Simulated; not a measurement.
# TiAl: a line through an energy map

Aim: follow the energy of TiAl (Pm-3m, No. 221; 2 atoms in the cell) along one coordinate, c/a of the conventional cell, with the other held at volume per atom = 15.25 Å³.

Computed with an electronic-structure code (DFT LDA, scalar-relativistic, plane waves, PAW, unless a step's input says otherwise).

56 further runs of the same task are left out: 1 for a known fault of the program, 55 set aside as unsound or not needed.

### 1 The system as given

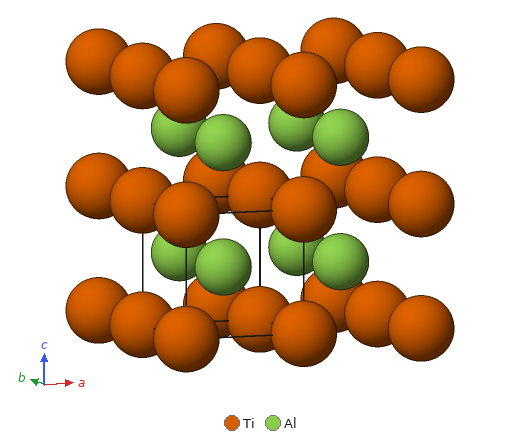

The starting structure, seen slightly off an axis (titanium orange, aluminium green). 2×2×2 cells are drawn. Atoms on the faces are drawn again on the opposite ones.

Structure file:

```
CELL_PARAMETERS angstrom
3.12409 0.00000 0.00000
0.00000 3.12409 0.00000
0.00000 0.00000 3.12409
ATOMIC_POSITIONS crystal
Ti 0.00000 0.00000 0.00000
Al 0.50000 0.50000 0.50000
```

It goes back to an entry of the Materials Project, which need not be the stable form.

It is the result of an earlier relaxation at this level (volume 15.25 Å³/atom; gap on the mesh: none (metal)).

### 2 The scan

The energy is mapped over volume and the cell's shape.

First coordinate, volume per atom: 9 values from 13.42 to 17.07 Å³. Second coordinate, c/a of the conventional cell: 11 values from 0.846 to 1.476.

Nothing else is relaxed (symmetry fixes all fractional coordinates). Energies count from the relaxed crystal. Points are written as (first, second).

### 3 The run at (15.25 Å³, 0.846)

Input file input.yaml:

```yaml
crystal:
  lattice:
    - [3.3027945966, 0.0, 0.0]
    - [0.0, 3.3027945966, 0.0]
    - [0.0, 0.0, 2.7951550671]
  atoms:
    - { symbol: Ti, position: [0.0, 0.0, 0.0] }
    - { symbol: Al, position: [0.5, 0.5, 0.5] }
basis:
  ecutwfc: 520.0
kpoints:
  mp_grid: { grid: [16, 16, 16] }
hamiltonian:
  xc: lda
  pseudopotentials: { kind: paw, paw: { folder: soft_1 } }
scf:
  occupations: { method: gaussian, width: 0.15 }
output:
  forces: true
  stress: true
  eigenvalues: true
  write_density: true
  write_potential: true
  elf: true
  volumetric_format: npy
```

Launch:

```console
$ dft run input.yaml --threads 1 --pin off --max-ram 2048MiB --backend cpu --events-out ev --progress --plain --runs-dir out
```

Standard output:

```text
Warning: <dir> the record states the generating functional pbe (its physics header spells it `PBE`), which answers neither for hamiltonian.xc's functional nor for the lda family's — results may be inconsistent (PPs are generated against a specific XC)
Warning: <dir> the record states the generating functional pbe (its physics header spells it `PBE`), which answers neither for hamiltonian.xc's functional nor for the lda family's — results may be inconsistent (PPs are generated against a specific XC)
Warning: RAYON_NUM_THREADS=1 ignored (pool sized by the plan → 1); use --threads N
Engine: dft, x86_64-unknown-linux-gnu
Pseudopotentials: kind: paw
Pseudopotential: Ti, paw, valence charge 12, recommended cutoff 420 eV (normal), <dir>
Pseudopotential: Al, paw, valence charge 3, recommended cutoff 420 eV (normal), <dir>
Functional definition: SPW92
  exchange = slater_x
  correlation = pw_c
Crystal: 2 atoms, lattice volume = 30.491 Å³
Basis set: ecut = 520 eV, 819 PW (Γ)
Bands: 12, of which v1, the nominal top of the filled ones, is band 8 counted from 1 (7 counted from 0)
Symmetry: 16 space group operations
Space group: P4/mmm (ITA 123), of the structure as read, at distance tolerance 3.1e-5 Å
k-points: 405 of 4096
Non-local potential: Ti, projectors of the file, l = 0: 3, l = 1: 2, l = 2: 3, l = 3: 1
Non-local potential: Al, projectors of the file, l = 0: 2, l = 1: 2, l = 2: 1
PAW form: soft (Blöchl's): semilocal exchange-correlation on the pseudo side does not see the compensation charge
PAW frozen core: Ti, regenerated for the run's functional, and the local potential with it (the file was generated under x = pbe(κ = 0.804, μ = 0.2195149727645171), c = pbe(β = 0.06672455060314922))
PAW frozen core: Al, regenerated for the run's functional, and the local potential with it (the file was generated under x = pbe(κ = 0.804, μ = 0.2195149727645171), c = pbe(β = 0.06672455060314922))
PAW one-centre angular grid: Ti, 590 points (default); XC on 64 Gauss nodes
PAW one-centre angular grid: Al, 110 points (default); XC on 64 Gauss nodes
Initial density: superposition of atomic densities (chi_scale 0.1, normalization cell, long waves kept (reshape's long-wave potential 0.00 eV rms))
Initial wavefunctions: pseudopotential atomic-orbital guess
Functional: x = slater, c = lda
SCF iter   1: F=—  HF=-2963.999180 eV  |F-HF|=—  |Δ(HF+E_count)|=         —  Δρ=4.14e-2  dr2=4.59e-1  ethr=3.10e-3  ⟨swp⟩=4.7  Hψ=24223  notcnv=0
preconditioner: auto → none  [metal: Δε(μ)=0.005 eV  Ē_g=5.719 eV  σ=0.150 eV  W_gap=0.02  n_scr=6 (ndim 8)  ℏωp=17.8 eV  f_vac=0.000  D(μ)=2.40/eV (n_scr^D=26)  sad-step TF]
SCF iter   2: F=—  HF=-2963.854205 eV  |F-HF|=—  |Δ(HF+E_count)|=   1.45e-1  Δρ=2.26e-2  dr2=1.46e-1  ethr=3.06e-3  ⟨swp⟩=2.0  Hψ=9666  notcnv=0  defer=40
SCF iter   3: F=—  HF=-2963.784128 eV  |F-HF|=—  |Δ(HF+E_count)|=   7.01e-2  Δρ=1.47e-3  dr2=5.41e-4  ethr=9.72e-4  ⟨swp⟩=2.7  Hψ=8424  notcnv=0  defer=41
SCF iter   4: F=—  HF=-2963.784029 eV  |F-HF|=—  |Δ(HF+E_count)|=   9.89e-5  Δρ=1.98e-4  dr2=1.06e-5  ethr=3.60e-6  ⟨swp⟩=2.6  Hψ=7028  notcnv=0  defer=42
SCF iter   5: F=—  HF=-2963.784025 eV  |F-HF|=—  |Δ(HF+E_count)|=   4.01e-6  Δρ=9.64e-5  dr2=2.86e-6  ethr=7.07e-8  ⟨swp⟩=2.1  Hψ=7603  notcnv=0  defer=40
SCF iter   6: F=-2963.784024 eV  HF=-2963.784024 eV  |F-HF|=7.60e-9  |Δ(HF+E_count)|=   9.97e-7  Δρ=1.15e-5  dr2=2.58e-8  ethr=6.67e-10  ⟨swp⟩=5.6  Hψ=25836  notcnv=0
the search or the solves at the SCF's close seem to have found levels that the self-consistency loop had missed (the run counts 2). By its estimate they hold under 1e-12 electrons; where the run keeps them, the occupations were computed again with them
SCF 1 converged in 6 iterations: F = -2963.784024 eV  dr2 = 2.58e-8
SCF converged after 6 iterations
Free energy (F): -2963.784024 eV
Harris-Foulkes:  -2963.784024 eV  (|F-HF|=7.60e-9)
Internal energy: -2963.755518 eV  (E = F + TS)
E sigma→0 (E₀):  -2963.769771 eV
Entropy (-TS):   -0.028506 eV (-14.253 meV/atom)
Fermi energy:    11.718720 eV
--- Per-component energies (eV) ---
  E_band       = -153.475767
  E_kinetic    = 306.869130
  E_local      = -1071.383051  (includes V_loc(G=0)·N_el)
  E_nonlocal   = 77.246975
  E_hartree    = 444.728441
  E_xc         = -153.718449
  E_vxc        = -176.033358  (∫ρ·V_xc dr)
  E_paw        = -1439.974432  (= ΣΔE_a)
  E_vpaw       = -179.626779  (= ΣTr[D̂ρ^β])
  E_aug_tail   = -0.000024  (compensation charges beyond the density's cutoff)
  E_ewald      = -1127.905773
  E_core_change = 0.381667  (= ΣΔE_core)
  E_smearing   = -0.028506  (= −TS)
  E_closure    = -0.000000  (closes the sum)
  Σ components = -2963.784024   (vs F -2963.784024, Δ=0.00e0)
--- Forces (eV/Å), atoms counted from 1 ---
  atom   1  Ti     0.00000000     0.00000000     0.00000000
  atom   2  Al    -0.00000000    -0.00000000     0.00000000
  max |Σ_I F_I| component: 0.00e0 eV/Å
--- Stress (GPa, compression-positive) ---
        0.786516       0.000000       0.000000
        0.000000       0.786516       0.000000
        0.000000       0.000000       1.333217
  P = ⅓ Tr σ = 0.9687 GPa (9.687 kbar)
--- Band table (eV; the first three rows and the last of 405) ---
  k-point 0: bands = ["-44.3470", "-20.9360", "-20.9360", "-20.6067", "2.3657", "10.0427", "10.3792", "13.1141", "14.1706", "14.1706", "14.9975", "14.9975"]
  k-point 1: bands = ["-44.3444", "-20.9337", "-20.9337", "-20.6282", "2.4461", "10.0879", "10.4232", "13.1326", "13.8355", "13.8355", "15.3534", "15.3534"]
  k-point 2: bands = ["-44.3369", "-20.9272", "-20.9272", "-20.6892", "2.6852", "10.2204", "10.5223", "13.1859", "13.2972", "13.2972", "15.9616", "15.9616"]
  k-point 404: bands = ["-44.2588", "-21.1176", "-20.9764", "-20.9764", "8.6547", "8.6648", "8.6648", "12.8847", "14.4593", "14.7881", "14.7881", "15.1891"]
```

It took 4.2 s on 1 thread of AMD EPYC 9R45 (Zen 5), shared host; peak memory 0.51 GiB.

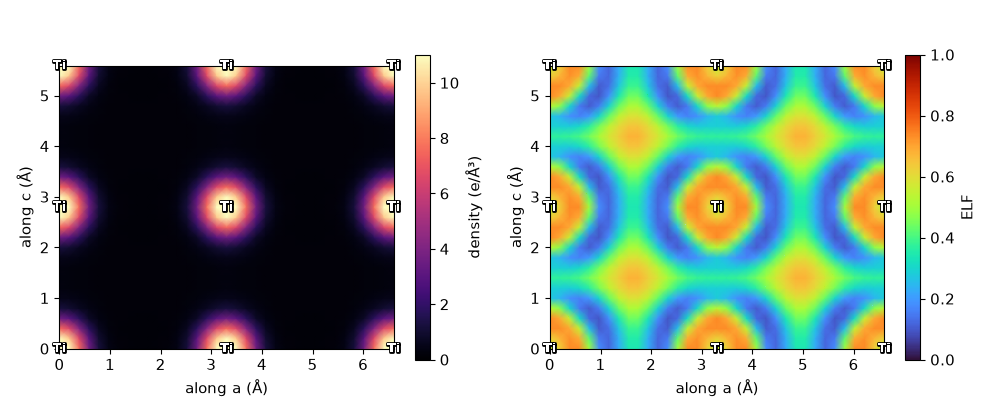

Density (left) and ELF (right) in a lattice plane of the grid's cell (edges 3.30 and 2.80 Å, at 0.000 of the third edge), which holds Ti. Only atoms in the plane are labelled; the density scale stops at 11.02 e/Å³. Both are smooth fields of the valence electrons: close to the nuclei they are not physical.

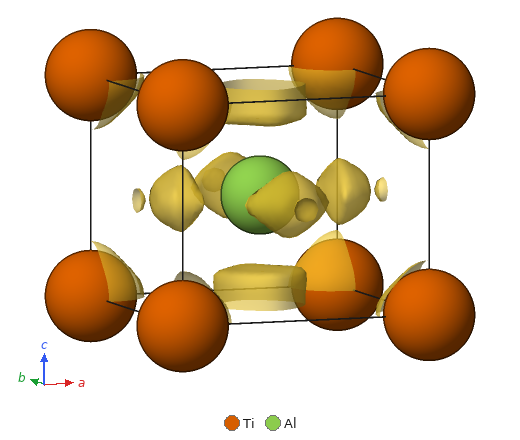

Surface of ELF = 0.66, drawn in one cell.

Maxima of ELF outside the ion cores: 0.73 on the Al–Al line, 1.4 Å from Al; 0.72 beside Al, off the lines to its neighbours, 1.3 Å from Al; 0.68 between the atoms, 1.7 Å from Al.

Energy on the map's scale: −13 meV/atom.

### 4 Grid point (15.25 Å³, 0.895)

input.yaml, as its differences from that of step 3:

```diff
@@ -2,5 +2,5 @@
   lattice:
-    - [3.3027945966, 0.0, 0.0]
-    - [0.0, 3.3027945966, 0.0]
-    - [0.0, 0.0, 2.7951550671]
+    - [3.2421308096, 0.0, 0.0]
+    - [0.0, 3.2421308096, 0.0]
+    - [0.0, 0.0, 2.9007344354]
   atoms:
@@ -21,5 +21 @@
   eigenvalues: true
-  write_density: true
-  write_potential: true
-  elf: true
-  volumetric_format: npy
```

Launch:

```console
$ dft run input.yaml --threads 1 --pin off --max-ram 2048MiB --backend cpu --events-out ev --progress --plain --runs-dir out
```

Standard output:

```text
[... 34 lines left out ...]
SCF 1 converged in 6 iterations: F = -2963.779454 eV  dr2 = 3.82e-8
SCF converged after 6 iterations
Free energy (F): -2963.779454 eV
Harris-Foulkes:  -2963.779454 eV  (|F-HF|=2.43e-8)
Internal energy: -2963.749542 eV  (E = F + TS)
E sigma→0 (E₀):  -2963.764498 eV
Entropy (-TS):   -0.029912 eV (-14.956 meV/atom)
Fermi energy:    11.756883 eV
--- Per-component energies (eV) ---
  E_band       = -153.542782
  E_kinetic    = 306.560190
  E_local      = -1064.610170  (includes V_loc(G=0)·N_el)
  E_nonlocal   = 77.123651
  E_hartree    = 441.404326
  E_xc         = -153.658440
  E_vxc        = -175.959757  (∫ρ·V_xc dr)
  E_paw        = -1439.872912  (= ΣΔE_a)
  E_vpaw       = -179.462261  (= ΣTr[D̂ρ^β])
  E_aug_tail   = -0.000023  (compensation charges beyond the density's cutoff)
  E_ewald      = -1131.077832
  E_core_change = 0.381667  (= ΣΔE_core)
  E_smearing   = -0.029912  (= −TS)
  E_closure    = 0.000000  (closes the sum)
  Σ components = -2963.779454   (vs F -2963.779454, Δ=0.00e0)
--- Forces (eV/Å), atoms counted from 1 ---
  atom   1  Ti    -0.00000000     0.00000000     0.00000000
  atom   2  Al     0.00000000     0.00000000     0.00000000
  max |Σ_I F_I| component: 4.93e-32 eV/Å
--- Stress (GPa, compression-positive) ---
        0.969019       0.000000       0.000000
        0.000000       0.969019       0.000000
        0.000000       0.000000      -0.528391
  P = ⅓ Tr σ = 0.4699 GPa (4.699 kbar)
--- Band table (eV; the first three rows and the last of 405) ---
  k-point 0: bands = ["-44.3529", "-20.9167", "-20.9167", "-20.7196", "2.3810", "10.1238", "10.3725", "13.3109", "13.9731", "13.9731", "15.4826", "15.4826"]
  k-point 1: bands = ["-44.3511", "-20.9151", "-20.9151", "-20.7354", "2.4561", "10.1635", "10.3914", "13.3254", "13.7496", "13.7496", "15.7378", "15.7378"]
  k-point 2: bands = ["-44.3461", "-20.9106", "-20.9106", "-20.7800", "2.6794", "10.2799", "10.4155", "13.3026", "13.3026", "13.3670", "16.2846", "16.2846"]
  k-point 404: bands = ["-44.2829", "-21.0793", "-20.9969", "-20.9969", "8.6159", "8.6190", "8.6190", "12.7798", "14.5695", "14.8178", "14.8178", "15.0915"]
```

Wall time 4.1 s (1 thread of AMD EPYC 9R45 (Zen 5), shared host); peak memory 0.52 GiB.

Energy on the map's scale: −10 meV/atom.

### 5 The run at (15.25 Å³, 0.946)

input.yaml, as its differences from that of step 4:

```diff
@@ -2,5 +2,5 @@
   lattice:
-    - [3.2421308096, 0.0, 0.0]
-    - [0.0, 3.2421308096, 0.0]
-    - [0.0, 0.0, 2.9007344354]
+    - [3.1825453719, 0.0, 0.0]
+    - [0.0, 3.1825453719, 0.0]
+    - [0.0, 0.0, 3.0103696673]
   atoms:
```

Launch:

```console
$ dft run input.yaml --threads 1 --pin off --max-ram 2048MiB --backend cpu --events-out ev --progress --plain --runs-dir out
```

Standard output:

```text
[... 34 lines left out ...]
SCF 1 converged in 6 iterations: F = -2963.766923 eV  dr2 = 3.49e-8
SCF converged after 6 iterations
Free energy (F): -2963.766923 eV
Harris-Foulkes:  -2963.766923 eV  (|F-HF|=1.80e-8)
Internal energy: -2963.737912 eV  (E = F + TS)
E sigma→0 (E₀):  -2963.752417 eV
Entropy (-TS):   -0.029011 eV (-14.506 meV/atom)
Fermi energy:    11.796276 eV
--- Per-component energies (eV) ---
  E_band       = -153.612060
  E_kinetic    = 306.363428
  E_local      = -1060.604668  (includes V_loc(G=0)·N_el)
  E_nonlocal   = 77.034964
  E_hartree    = 439.436910
  E_xc         = -153.625763
  E_vxc        = -175.920223  (∫ρ·V_xc dr)
  E_paw        = -1439.805631  (= ΣΔE_a)
  E_vpaw       = -179.356438  (= ΣTr[D̂ρ^β])
  E_aug_tail   = -0.000025  (compensation charges beyond the density's cutoff)
  E_ewald      = -1132.918794
  E_core_change = 0.381667  (= ΣΔE_core)
  E_smearing   = -0.029011  (= −TS)
  E_closure    = 0.000000  (closes the sum)
  Σ components = -2963.766923   (vs F -2963.766923, Δ=0.00e0)
--- Forces (eV/Å), atoms counted from 1 ---
  atom   1  Ti     0.00000000     0.00000000     0.00000000
  atom   2  Al    -0.00000000    -0.00000000     0.00000000
  max |Σ_I F_I| component: 2.96e-31 eV/Å
--- Stress (GPa, compression-positive) ---
        0.771805       0.000000       0.000000
        0.000000       0.771805       0.000000
        0.000000       0.000000      -1.043927
  P = ⅓ Tr σ = 0.1666 GPa (1.666 kbar)
--- Band table (eV; the first three rows and the last of 405) ---
  k-point 0: bands = ["-44.3599", "-20.8978", "-20.8978", "-20.8084", "2.3894", "10.2022", "10.3381", "13.5035", "13.8138", "13.8138", "15.9802", "15.9802"]
  k-point 1: bands = ["-44.3588", "-20.8967", "-20.8967", "-20.8198", "2.4595", "10.2368", "10.3335", "13.5146", "13.6549", "13.6549", "16.1788", "16.1788"]
  k-point 2: bands = ["-44.3555", "-20.8937", "-20.8937", "-20.8523", "2.6678", "10.2886", "10.3380", "13.2960", "13.2960", "13.5464", "16.3829", "16.6599"]
  k-point 404: bands = ["-44.2995", "-21.0526", "-21.0159", "-21.0159", "8.5888", "8.5888", "8.5906", "12.7136", "14.6946", "14.8718", "14.8718", "14.9743"]
```

Wall time 4 s (1 thread of AMD EPYC 9R45 (Zen 5), shared host); peak memory 0.53 GiB.

Energy on the map's scale: −4.1 meV/atom.

### 6 Point (15.25 Å³, 1.057)

input.yaml, as its differences from that of step 5:

```diff
@@ -2,5 +2,5 @@
   lattice:
-    - [3.1825453719, 0.0, 0.0]
-    - [0.0, 3.1825453719, 0.0]
-    - [0.0, 0.0, 3.0103696673]
+    - [3.0666952997, 0.0, 0.0]
+    - [0.0, 3.0666952997, 0.0]
+    - [0.0, 0.0, 3.2421102708]
   atoms:
```

Launch:

```console
$ dft run input.yaml --threads 1 --pin off --max-ram 2048MiB --backend cpu --events-out ev --progress --plain --runs-dir out
```

Standard output:

```text
Warning: <dir> the record states the generating functional pbe (its physics header spells it `PBE`), which answers neither for hamiltonian.xc's functional nor for the lda family's — results may be inconsistent (PPs are generated against a specific XC)
Warning: <dir> the record states the generating functional pbe (its physics header spells it `PBE`), which answers neither for hamiltonian.xc's functional nor for the lda family's — results may be inconsistent (PPs are generated against a specific XC)
Warning: RAYON_NUM_THREADS=1 ignored (pool sized by the plan → 1); use --threads N
[... 7 set-up lines as earlier in the session ...]
Crystal: 2 atoms, lattice volume = 30.491 Å³
Basis set: ecut = 520 eV, 809 PW (Γ)
Bands: 12, of which v1, the nominal top of the filled ones, is band 8 counted from 1 (7 counted from 0)
[... 2 set-up lines as earlier in the session ...]
k-points: 405 of 4096
[... 10 set-up lines as earlier in the session ...]
SCF iter   1: F=—  HF=-2963.990183 eV  |F-HF|=—  |Δ(HF+E_count)|=         —  Δρ=4.19e-2  dr2=4.78e-1  ethr=3.10e-3  ⟨swp⟩=4.7  Hψ=24479  notcnv=0
preconditioner: auto → none  [metal: Δε(μ)=0.003 eV  Ē_g=5.733 eV  σ=0.150 eV  W_gap=0.01  n_scr=6 (ndim 8)  ℏωp=17.8 eV  f_vac=0.000  D(μ)=2.33/eV (n_scr^D=26)  sad-step TF]
SCF iter   2: F=—  HF=-2963.848635 eV  |F-HF|=—  |Δ(HF+E_count)|=   1.42e-1  Δρ=2.35e-2  dr2=1.59e-1  ethr=3.10e-3  ⟨swp⟩=2.0  Hψ=9700  notcnv=0  defer=44
SCF iter   3: F=—  HF=-2963.775410 eV  |F-HF|=—  |Δ(HF+E_count)|=   7.32e-2  Δρ=1.40e-3  dr2=5.51e-4  ethr=1.06e-3  ⟨swp⟩=2.7  Hψ=8582  notcnv=0  defer=47
SCF iter   4: F=—  HF=-2963.775298 eV  |F-HF|=—  |Δ(HF+E_count)|=   1.11e-4  Δρ=2.08e-4  dr2=1.23e-5  ethr=3.68e-6  ⟨swp⟩=2.4  Hψ=6607  notcnv=0  defer=47
SCF iter   5: F=—  HF=-2963.775292 eV  |F-HF|=—  |Δ(HF+E_count)|=   5.89e-6  Δρ=1.02e-4  dr2=3.63e-6  ethr=8.22e-8  ⟨swp⟩=2.7  Hψ=7786  notcnv=0  defer=47
SCF iter   6: F=-2963.775291 eV  HF=-2963.775291 eV  |F-HF|=1.47e-9  |Δ(HF+E_count)|=   1.32e-6  Δρ=1.12e-5  dr2=2.14e-8  ethr=6.67e-10  ⟨swp⟩=3.3  Hψ=18724  notcnv=0
the search or the solves at the SCF's close seem to have found levels that the self-consistency loop had missed (the run counts 3). By its estimate they hold under 1e-12 electrons; where the run keeps them, the occupations were computed again with them
SCF 1 converged in 6 iterations: F = -2963.775291 eV  dr2 = 2.14e-8
SCF converged after 6 iterations
Free energy (F): -2963.775291 eV
Harris-Foulkes:  -2963.775291 eV  (|F-HF|=1.47e-9)
Internal energy: -2963.747299 eV  (E = F + TS)
E sigma→0 (E₀):  -2963.761295 eV
Entropy (-TS):   -0.027992 eV (-13.996 meV/atom)
Fermi energy:    11.790203 eV
--- Per-component energies (eV) ---
  E_band       = -153.620693
  E_kinetic    = 306.349018
  E_local      = -1060.564981  (includes V_loc(G=0)·N_el)
  E_nonlocal   = 77.027969
  E_hartree    = 439.418637
  E_xc         = -153.624221
  E_vxc        = -175.918388  (∫ρ·V_xc dr)
  E_paw        = -1439.800838  (= ΣΔE_a)
  E_vpaw       = -179.347856  (= ΣTr[D̂ρ^β])
  E_aug_tail   = -0.000024  (compensation charges beyond the density's cutoff)
  E_ewald      = -1132.934528
  E_core_change = 0.381667  (= ΣΔE_core)
  E_smearing   = -0.027992  (= −TS)
  E_closure    = -0.000000  (closes the sum)
  Σ components = -2963.775291   (vs F -2963.775291, Δ=0.00e0)
--- Forces (eV/Å), atoms counted from 1 ---
  atom   1  Ti    -0.00000000     0.00000000     0.00000000
  atom   2  Al     0.00000000    -0.00000000    -0.00000000
  max |Σ_I F_I| component: 1.73e-31 eV/Å
--- Stress (GPa, compression-positive) ---
       -1.500881       0.000000       0.000000
        0.000000      -1.500881       0.000000
        0.000000       0.000000       3.308506
  P = ⅓ Tr σ = 0.1022 GPa (1.022 kbar)
--- Band table (eV; the first three rows and the last of 405) ---
  k-point 0: bands = ["-44.3602", "-20.9195", "-20.8430", "-20.8430", "2.3892", "10.1929", "10.3486", "13.6197", "13.6197", "13.8919", "15.4959", "17.0214"]
  k-point 1: bands = ["-44.3597", "-20.9255", "-20.8425", "-20.8425", "2.4498", "10.1462", "10.3739", "13.5319", "13.5319", "13.8979", "15.3077", "17.1585"]
  k-point 2: bands = ["-44.3583", "-20.9425", "-20.8412", "-20.8412", "2.6303", "9.9824", "10.4474", "13.3087", "13.3087", "13.9152", "14.8978", "17.5303"]
  k-point 404: bands = ["-44.3001", "-21.0386", "-21.0386", "-21.0075", "8.5866", "8.5915", "8.5915", "12.7140", "14.6770", "14.7838", "14.9921", "15.0472"]
```

It took 3.8 s on 1 thread of AMD EPYC 9R45 (Zen 5), shared host; peak memory 0.52 GiB.

Energy on the map's scale: −8 meV/atom.

### 7 The run at (15.25 Å³, 1.118)

input.yaml, as its differences from that of step 6:

```diff
@@ -2,5 +2,5 @@
   lattice:
-    - [3.0666952997, 0.0, 0.0]
-    - [0.0, 3.0666952997, 0.0]
-    - [0.0, 0.0, 3.2421102708]
+    - [3.0103333877, 0.0, 0.0]
+    - [0.0, 3.0103333877, 0.0]
+    - [0.0, 0.0, 3.3646496274]
   atoms:
```

Launch:

```console
$ dft run input.yaml --threads 1 --pin off --max-ram 2048MiB --backend cpu --events-out ev --progress --plain --runs-dir out
```

Standard output:

```text
[... 34 lines left out ...]
SCF 1 converged in 6 iterations: F = -2963.823811 eV  dr2 = 7.61e-8
SCF converged after 6 iterations
Free energy (F): -2963.823811 eV
Harris-Foulkes:  -2963.823811 eV  (|F-HF|=1.84e-8)
Internal energy: -2963.796146 eV  (E = F + TS)
E sigma→0 (E₀):  -2963.809978 eV
Entropy (-TS):   -0.027666 eV (-13.833 meV/atom)
Fermi energy:    11.724210 eV
--- Per-component energies (eV) ---
  E_band       = -153.632755
  E_kinetic    = 306.445346
  E_local      = -1064.205964  (includes V_loc(G=0)·N_el)
  E_nonlocal   = 77.056283
  E_hartree    = 441.207593
  E_xc         = -153.647882
  E_vxc        = -175.947229  (∫ρ·V_xc dr)
  E_paw        = -1439.829722  (= ΣΔE_a)
  E_vpaw       = -179.393021  (= ΣTr[D̂ρ^β])
  E_aug_tail   = -0.000024  (compensation charges beyond the density's cutoff)
  E_ewald      = -1131.203443
  E_core_change = 0.381667  (= ΣΔE_core)
  E_smearing   = -0.027666  (= −TS)
  E_closure    = -0.000000  (closes the sum)
  Σ components = -2963.823811   (vs F -2963.823811, Δ=0.00e0)
--- Forces (eV/Å), atoms counted from 1 ---
  atom   1  Ti    -0.00000000    -0.00000000     0.00000000
  atom   2  Al     0.00000000     0.00000000     0.00000000
  max |Σ_I F_I| component: 4.93e-31 eV/Å
--- Stress (GPa, compression-positive) ---
       -2.734587       0.000000       0.000000
        0.000000      -2.734587       0.000000
        0.000000       0.000000       5.891372
  P = ⅓ Tr σ = 0.1407 GPa (1.407 kbar)
--- Band table (eV; the first three rows and the last of 405) ---
  k-point 0: bands = ["-44.3602", "-20.9640", "-20.8078", "-20.8078", "2.3788", "10.0869", "10.4152", "13.5758", "13.5758", "14.0920", "14.5826", "17.5654"]
  k-point 1: bands = ["-44.3599", "-20.9683", "-20.8075", "-20.8075", "2.4351", "10.0216", "10.4363", "13.5096", "13.5096", "14.0963", "14.4605", "17.6830"]
  k-point 2: bands = ["-44.3590", "-20.9806", "-20.8066", "-20.8066", "2.6026", "9.8085", "10.4975", "13.3360", "13.3360", "14.1085", "14.1952", "18.0111"]
  k-point 404: bands = ["-44.2931", "-21.0460", "-21.0460", "-20.9983", "8.6128", "8.6237", "8.6237", "12.7811", "14.4942", "14.6361", "15.1620", "15.1707"]
```

It took 3.9 s on 1 thread of AMD EPYC 9R45 (Zen 5), shared host; peak memory 0.53 GiB.

On the map this point reads −33 meV/atom.

(Continued in part 2 of 2.)
